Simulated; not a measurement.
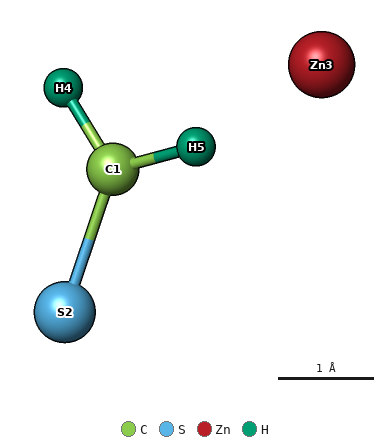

**Figure 1.** The structure as given in the input (ball-and-stick view, seen at a tilt; atoms are numbered from 1 in the order of the input). Sticks mark near contacts. Bond lengths as drawn: C–H 1.09 Å and C–S 1.60 Å.

# Single-point calculation, with input and output: CH₂SZn

System: CH₂SZn.
Method: RKS PBEsol-d4/cc-pVTZ-DK.

The geometry comes from this level: PBE0-D4/def2-TZVP. Figures and captions count atoms from 1; the log counts them from 0 in places.

**Input file**
```yaml
crystal:
  periodic: [false, false, false]
  atoms:
    - {symbol: C, position_ang: [0.437436, -0.205592, 0.426182]}
    - {symbol: S, position_ang: [1.329061, 1.064842, 0.823721]}
    - {symbol: Zn, position_ang: [-1.956884, 0.414967, -1.870693]}
    - {symbol: H, position_ang: [0.714207, -0.879784, -0.385022]}
    - {symbol: H, position_ang: [-0.473920, -0.468133, 0.964413]}
basis:
  gaussian: {orbitals: cc-pVTZ-DK, final_grid: {core_spheres: 8, valence_spheres: 7, degree: 23}}
hamiltonian: {xc: {name: PBEsol}, dispersion: d4}
output: {forces: true}
```

Run on 2 threads of Intel Xeon, 15 GiB of memory available, shared host.

Command:
```bash
dft run in.yaml --threads 2 --pin off --events-out ev --progress --plain --max-ram 4352MiB
```

**What the program printed**
```
Functional definition: PBEsol
  name "PBEsol"
  cite "Perdew et al., Phys. Rev. Lett. 100, 136406 (2008) doi:10.1103/PhysRevLett.100.136406"
  cite "Perdew, Burke & Ernzerhof, Phys. Rev. Lett. 77, 3865 (1996) doi:10.1103/PhysRevLett.77.3865"
  parent pbesol
  exchange = pbesol_x
  correlation = pbesol_c
1075 factors; their error is unknown
mean field evaluation 1: about -60697.0202 eV, gradient 9.5e1 eV
mean field evaluation 2: about -60238.7258 eV, gradient 2.7e2 eV
mean field evaluation 4: about -60680.7582 eV, gradient 8.3e1 eV
mean field evaluation 8: about -60730.5804 eV, gradient 6.0e-1 eV
mean field evaluation 16: about -60730.5392 eV, gradient 2.9e-3 eV
mean field -60730.53919306 eV, -2231.8061507071 hartree, gradient 1.9e-5 eV, S^2 0.000000; 0 other end points of the search recorded, 0 dependent functions left out
the calculation of the forces begins
reference -60730.53923596 eV, -2231.8061522834 hartree; 27, 27 occupied and 133, 133 virtual orbitals, 1075 factors
Total energy: -60730.57735069 eV, -2231.8075529742 hartree
Relativity: scalar
Atom 0 at     0.437436    -0.205592     0.426182 Å, force    -0.186232    -0.177872    -0.109486 eV/Å
Atom 1 at     1.329061     1.064842     0.823721 Å, force     0.365718     0.510443     0.166178 eV/Å
Atom 2 at    -1.956884     0.414967    -1.870693 Å, force     0.041290    -0.015856     0.041176 eV/Å
Atom 3 at     0.714207    -0.879784    -0.385022 Å, force     0.091483    -0.228243    -0.278170 eV/Å
Atom 4 at    -0.473920    -0.468133     0.964413 Å, force    -0.312258    -0.088472     0.180302 eV/Å
Dipole moment:    -0.233706    -0.243499    -0.131483 e Å
```

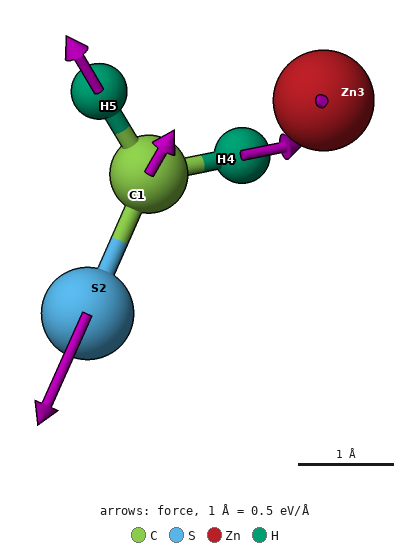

**Figure 2.** Forces on the atoms as pink arrows (ball-and-stick view, seen at a tilt; atoms are numbered from 1 in the order of the input). The largest act on S2 (0.65 eV/Å); H4, H5 (0.37 eV/Å); C1 (0.28 eV/Å). The geometry is not a stationary point of this energy.

**Key numbers**

| quantity | value |
| --- | --- |
| outcome | converged |
| total energy | −60730.5774 eV |
| mean-field energy | −60730.5392 eV |
| dispersion energy | −0.0381 eV |
| SCF solution under orbital rotations | stable |
| largest force (length of the vector) | 0.650 eV/Å |
| dipole moment | 1.74 D |
| wall time | 1.4 s (CPU time 2.3 s) |
| peak memory | 0.19 GiB |
